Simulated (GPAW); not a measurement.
**O K ELNES/XANES of Ta2O5 (Pmmm) from DFT**

Aim: the dependence of the O K near-edge features of Ta2O5 (Pmmm) on volume.

Main program and level: GPAW 26.7.0; X-ray absorption from dipole matrix elements to empty bands, plane-wave PAW PBE, without spin-orbit coupling.

### Step 1. Set-up

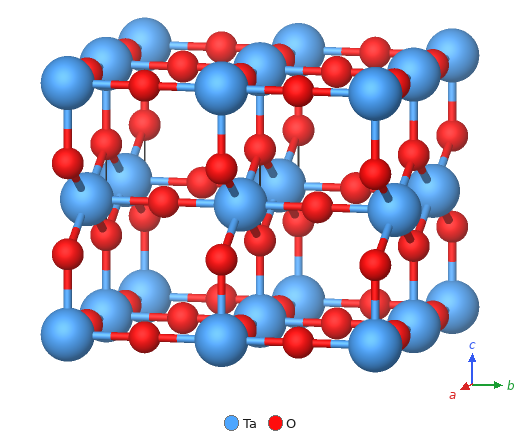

The cell as given, slightly off an axis (tantalum blue, oxygen red). 2×2×1 cells are drawn. Some periodic images of atoms are drawn too.

Structure file:

```xyz
7
Lattice="3.6770 0.0000 0.0000 0.0000 3.8970 0.0000 0.0000 0.0000 6.2170" Properties=species:S:1:pos:R:3 pbc="T T T"
Ta    0.0000    0.0000    0.0000
Ta    1.8385    0.0000    3.1085
O     0.0000    1.9485    0.0000
O     1.8385    0.0000    0.0000
O     1.8385    1.9485    3.1085
O     0.0000    0.0000    4.2338
O     0.0000    0.0000    1.9832
```

### Step 2. Ground state of the crystal

A plain self-consistent run shows whether there is a gap, which decides the set-up of the core-hole run.

File scf.py:

```python
import numpy as np
from ase import Atoms
from ase.parallel import parprint, paropen
from gpaw import GPAW, PW, FermiDirac, Mixer, MixerDif, setup_paths
from gpaw.test import gen
setup_paths.insert(0, '.')
gen('O', name='nch1s', xcname='PBE', corehole=(1, 0, 0), write_xml=True)
from gpaw.mpi import world
world.barrier()

atoms = Atoms('Ta2O5',
    cell=[[3.677, 0, 0],
     [0, 3.897, 0],
     [0, 0, 6.217]],
    scaled_positions=[[0, 0, 0],
     [0.5, 0, 0.5],
     [0, 0.5, 0],
     [0.5, 0, 0],
     [0.5, 0.5, 0.5],
     [0, 0, 0.681],
     [0, 0, 0.319]],
    pbc=True)
atoms.calc = calc = GPAW(legacy_gpaw=True, mode=PW(500, force_complex_dtype=True), xc='PBE', setups={3: 'nch1s'},
    kpts={'size': (7, 6, 4), 'gamma': True}, occupations=FermiDirac(0.05),
    charge=0, mixer=Mixer(0.1, 5, 50), maxiter=150,
    convergence={'density': 0.0001, 'eigenstates': 1e-6}, txt='scf.txt')
energy = atoms.get_potential_energy() + calc.get_reference_energy()
ef = calc.get_fermi_level()
out = dict(energy=energy, fermi=ef, forces=atoms.get_forces().tolist())
parprint(f'all-electron energy {energy:.4f} eV, Fermi level {ef:.4f} eV')
ev = np.array([[calc.get_eigenvalues(k, s) for k in range(len(calc.get_ibz_k_points()))] for s in range(calc.get_number_of_spins())])
out['homo'], out['lumo'], out['counts'] = ev[ev < ef].max(), ev[ev > ef].min(), sorted(set((ev < ef).sum((0, 2)).tolist()))
out['filled'] = (ev[:, 0] < ef).sum(1).tolist()
import json
with paropen('out.json', 'w') as f:
    json.dump(out, f)
```

The run is started by

```bash
> OMP_NUM_THREADS=1 mpirun -n 4 gpaw python scf.py
```

Numbers of over 12 decimals in the logs are rounded to 6 here.

The program printed:

```text
Input parameters:
  convergence: {density: 0.0001,
                eigenstates: 1e-06}
  kpts: {gamma: True,
         size: (7, 6, 4)}
  maxiter: 150
  mixer: {backend: pulay,
          beta: 0.1,
          method: separate,
          nmaxold: 5,
          weight: 50}
  mode: {ecut: 500.0,
         force_complex_dtype: True,
         name: pw}
  occupations: {fixmagmom: False,
                name: fermi-dirac,
                width: 0.05}
  setups: {3: nch1s}
  xc: PBE

Initialize ...

[... PAW data sets ...]

Reference energy: -858549.144422  # eV

Spin-paired calculation

[... convergence settings ...]
Symmetries present (total): 8
  [... symmetry matrices ...]

168 k-points: 7 x 6 x 4 Monkhorst-Pack grid + [0.000000,1/12,1/8]
48 k-points in the irreducible part of the Brillouin zone
       k-points in crystal coordinates                weights
   0:     0.00000000    0.00000000    0.00000000          1/168
   1:     0.00000000    0.00000000    0.25000000          2/168
   2:     0.00000000    0.00000000    0.50000000          1/168
   3:     0.00000000    0.16666667    0.00000000          2/168
   4:     0.00000000    0.16666667    0.25000000          4/168
   5:     0.00000000    0.16666667    0.50000000          2/168
   6:     0.00000000    0.33333333    0.00000000          2/168
   7:     0.00000000    0.33333333    0.25000000          4/168
   8:     0.00000000    0.33333333    0.50000000          2/168
   9:     0.00000000    0.50000000    0.00000000          1/168
          ...
  47:     0.42857143    0.50000000    0.50000000          2/168

Wave functions: Plane wave expansion
  Cutoff energy: 500.000 eV
  Number of coefficients (min, max): 2244, 2302
  Pulay-stress correction: 0.000000 eV/Ang^3 (de/decut=0.000000)
  Using FFTW library
  Wavefunction extrapolation:
    Improved wavefunction reuse through dual PAW basis

Occupation numbers: Fermi-Dirac:
  width: 0.0500  # eV

Eigensolver
   Davidson(niter=2)

Densities:
  Coarse grid: 20*21*35 grid
  Fine grid: 40*42*70 grid
  Total Charge: 0.000000

Density mixing:
  Method: separate
  Backend: pulay
  Linear mixing parameter: 0.1
  old densities: 5
  Width of damping distribution: 1.1
  Damping of long wavelength oscillations: 50

[... Hamiltonian set-up ...]
Number of atoms: 7
Number of atomic orbitals: 46
Number of bands in calculation: 38
Number of valence electrons: 56
Bands to converge: occupied

... initialized

Initializing position-dependent things.

Density initialized from atomic densities
Creating initial wave functions:
  38 bands from LCAO basis set

Positions:
   0 Ta     0.000000    0.000000    0.000000    ( 0.0000,  0.0000,  0.0000)
   1 Ta     1.838500    0.000000    3.108500    ( 0.0000,  0.0000,  0.0000)
   2 O      0.000000    1.948500    0.000000    ( 0.0000,  0.0000,  0.0000)
   3 O      1.838500    0.000000    0.000000    ( 0.0000,  0.0000,  0.0000)
   4 O      1.838500    1.948500    3.108500    ( 0.0000,  0.0000,  0.0000)
   5 O      0.000000    0.000000    4.233777    ( 0.0000,  0.0000,  0.0000)
   6 O      0.000000    0.000000    1.983223    ( 0.0000,  0.0000,  0.0000)

Unit cell:
           periodic     x           y           z      points  spacing
  1. axis:    yes    3.677000    0.000000    0.000000    20     0.1838
  2. axis:    yes    0.000000    3.897000    0.000000    21     0.1856
  3. axis:    yes    0.000000    0.000000    6.217000    35     0.1776

  Lengths:   3.677000   3.897000   6.217000
  Angles:   90.000000  90.000000  90.000000

Effective grid spacing dv^(1/3) = 0.1823

iter:   1   -72.309581
iter:   2   -66.367462   -0.83  -0.85
iter:   3   -61.031863   -0.13  -0.96
iter:   4   -61.596098   -1.45  -1.38
iter:   5   -61.194030   -1.81  -1.30
iter:   6   -60.993025   -1.21  -1.58
iter:   7   -60.925765   -2.61  -2.00
iter:   8   -60.926739   -2.77  -2.21
iter:   9   -60.921885c  -3.57  -2.33
iter:  10   -60.920940c  -3.82  -2.58
iter:  11   -60.921951c  -4.23  -2.72
iter:  12   -60.921169c  -4.71  -2.99
iter:  13   -60.920909c  -5.00  -3.36
iter:  14   -60.920828c  -5.60  -3.47
iter:  15   -60.920762c  -5.72  -3.60
iter:  16   -60.920746c  -6.38c -3.76
iter:  17   -60.920743c  -7.31c -4.09c

Converged after 17 iterations.

Dipole moment: (0.000000, -0.000000, 0.000000) |e|*Ang

Energy contributions relative to reference atoms: (reference = -858549.144422)

Kinetic:        +55.684337
Potential:      -63.595827
External:        +0.000000
XC:             -53.367027
Entropy (-ST):   -0.001874
Local:           +0.358710
SIC:             +0.000000
--------------------------
Free energy:    -60.921680
Extrapolated:   -60.920743

Showing only first 2 kpts
 Kpt  Band  Eigenvalues  Occupancy
  0    26      4.99100    2.00000
  0    27      5.16839    2.00000
  0    28      6.18238    0.01851
  0    29      6.58892    0.00001

  1    26      4.97179    2.00000
  1    27      5.16179    2.00000
  1    28      6.59708    0.00000
  1    29      6.62506    0.00000

Fermi level: 5.94871

Gap: 0.277 eV
Transition (v -> c):
  (s=0, k=47, n=27, [0.43, 0.50, 0.50]) -> (s=0, k=36, n=28, [0.43, 0.00, 0.00])
Direct/indirect transitions are different
Direct gap: 0.464 eV
Transition at: (s=0, k=45, n=27, [0.43, 0.50, 0.00])

Forces in eV/Ang:
  0 Ta   -0.00000    0.00000    0.00000
  1 Ta    0.00000    0.00000    0.00000
  2 O     0.00000    0.00000    0.00000
  3 O     0.00000    0.00000    0.00000
  4 O    -0.00000    0.00000    0.00000
  5 O     0.00000    0.00000   -0.88073
  6 O     0.00000    0.00000    0.88073
Scalar-relativistic atomic PBE calculation for O (Oxygen, Z=8)
Core hole in 1s state (1s occupation: 2.0)
300 radial gridpoints.
|------------------------------------------------|
|------------------------------------------------|
[... the atom generator's iteration count ...]

Energy contributions:
-------------------------
Kinetic:      +74.889487
XC:            -8.275248
Potential:   -141.614183
-------------------------
Total:        -74.999944

state      eigenvalue         ekin         rmax
-----------------------------------------------
1s^2.0 :   -18.913699    29.145489        0.129
2s^2.0 :    -0.880545     3.220963        0.871
2p^4.0 :    -0.331818     2.539146        0.819
-----------------------------------------------
(units: Bohr and Hartree)

Generating PAW setup
Kinetic energy of the core from tauc = 58.337696
Cutoffs:
rc(s)=1.300
rc(p)=1.130
rc(d)=1.170
rc(vbar)=1.300
rc(comp)=1.260
rc(nct)=1.300

Kinetic energy of the core states: 58.290978
Charge: 0.0
Core electrons: 2.0
Valence electrons: 6.0
Pseudo-core charge: 0.000736
Shape function alpha=6.299
Pseudo-electron charge 5.680117
state    eigenvalue         norm
--------------------------------
2s(2) :    -0.880545     1.081993
*s    :     0.119455
2p(4) :    -0.331818     0.878848
*p    :     0.668182
*d    :     0.000000
--------------------------------

Diagonalizing with gridspacing h=0.050

state   all-electron     PAW
-------------------------------
2s:      -0.880545    -0.881653
2p:      -0.331818    -0.335594
*d:                    0.049820
*f:                    0.077145
-------------------------------
all-electron energy -858610.0652 eV, Fermi level 5.9487 eV
```

Elapsed: 20 s, on 4 MPI ranks of AMD EPYC 9R14 (Zen 4), shared host; peak memory 0.21 GiB.

The mesh shows a gap of only 0.28 eV, so the system is treated as a metal and the core electron is put at the Fermi level (neutral cell).

### Step 3. Supercell without a hole, the energy reference

The photon energy needs a difference of total energies, so the cell and mesh of the coming hole run are first run without a hole.

scf.py, as its differences from that of step 2:

```diff
@@ -10,16 +10,23 @@
 
-atoms = Atoms('Ta2O5',
-    cell=[[3.677, 0, 0],
-     [0, 3.897, 0],
-     [0, 0, 6.217]],
+atoms = Atoms('Ta4O10',
+    cell=[[-3.677, 3.897, 0],
+     [-3.677, -3.897, 0],
+     [3.677, 0, 6.217]],
     scaled_positions=[[0, 0, 0],
-     [0.5, 0, 0.5],
-     [0, 0.5, 0],
-     [0.5, 0, 0],
+     [0.5, 0.5, 0],
+     [0, 0, 0.5],
      [0.5, 0.5, 0.5],
-     [0, 0, 0.681],
-     [0, 0, 0.319]],
+     [0.25, 0.75, 0],
+     [0.75, 0.25, 0],
+     [0.75, 0.75, 0],
+     [0.25, 0.25, 0],
+     [0.25, 0.75, 0.5],
+     [0.75, 0.25, 0.5],
+     [0.3405, 0.3405, 0.681],
+     [0.8405, 0.8405, 0.681],
+     [0.1595, 0.1595, 0.319],
+     [0.6595, 0.6595, 0.319]],
     pbc=True)
-atoms.calc = calc = GPAW(legacy_gpaw=True, mode=PW(500, force_complex_dtype=True), xc='PBE', setups={3: 'nch1s'},
-    kpts={'size': (7, 6, 4), 'gamma': True}, occupations=FermiDirac(0.05),
+atoms.calc = calc = GPAW(legacy_gpaw=True, mode=PW(500, force_complex_dtype=True), xc='PBE', setups={6: 'nch1s'},
+    kpts={'size': (4, 4, 4), 'gamma': True}, occupations=FermiDirac(0.1),
     charge=0, mixer=Mixer(0.1, 5, 50), maxiter=150,
```

The program printed:

```text
Input parameters:
  convergence: {density: 0.0001,
                eigenstates: 1e-06}
  kpts: {gamma: True,
         size: (4, 4, 4)}
  maxiter: 150
  mixer: {backend: pulay,
          beta: 0.1,
          method: separate,
          nmaxold: 5,
          weight: 50}
  mode: {ecut: 500.0,
         force_complex_dtype: True,
         name: pw}
  occupations: {fixmagmom: False,
                name: fermi-dirac,
[...]
<dir> UserWarning: Initial realspace grid (28,28,40) inconsistent with symmetries.
  warnings.warn(
<dir> UserWarning: Initial realspace grid (28,28,40) inconsistent with symmetries.
  warnings.warn(
<dir> UserWarning: Using symmetrized grid: (40,40,40).

  warnings.warn('Using symmetrized grid: ({},{},{}).\n'.format(*N_c))
<dir> UserWarning: Using symmetrized grid: (40,40,40).

  warnings.warn('Using symmetrized grid: ({},{},{}).\n'.format(*N_c))
all-electron energy -1717220.1221 eV, Fermi level 5.9296 eV
[key lines of the parts left out:]
Converged after 16 iterations.
Dipole moment: (-0.000000, -0.000000, 0.000000) |e|*Ang
Free energy:   -121.846034
Fermi level: 5.92962
```

Elapsed: 47 s, on 4 MPI ranks; peak memory 0.37 GiB.

Reference energy: -1717220.122 eV with the cores included.

[end of part 1 of 4]

[Banner, clock and machine lines of the logs are left out without a mark of their own.]

[Logs are printed without paths, hosts, clocks, repeated set-up lines and the standing remarks that a program may print on its own settings, such as how far it seeks lower states.]

[Hosts, paths, dates, database ids (printed as entryN), source tags and the programs' standing remarks are cut or masked in the printed files.]

[Lists of maxima count a maximum above −3 eV only where it reaches 4 % of the highest in the window and stands out from its surroundings by 2 % of it (1.5 % where it reaches 55 %); shoulders and weaker maxima are passed over, and of the rest the first, up to two pre-edge ones and the few strongest are named.]
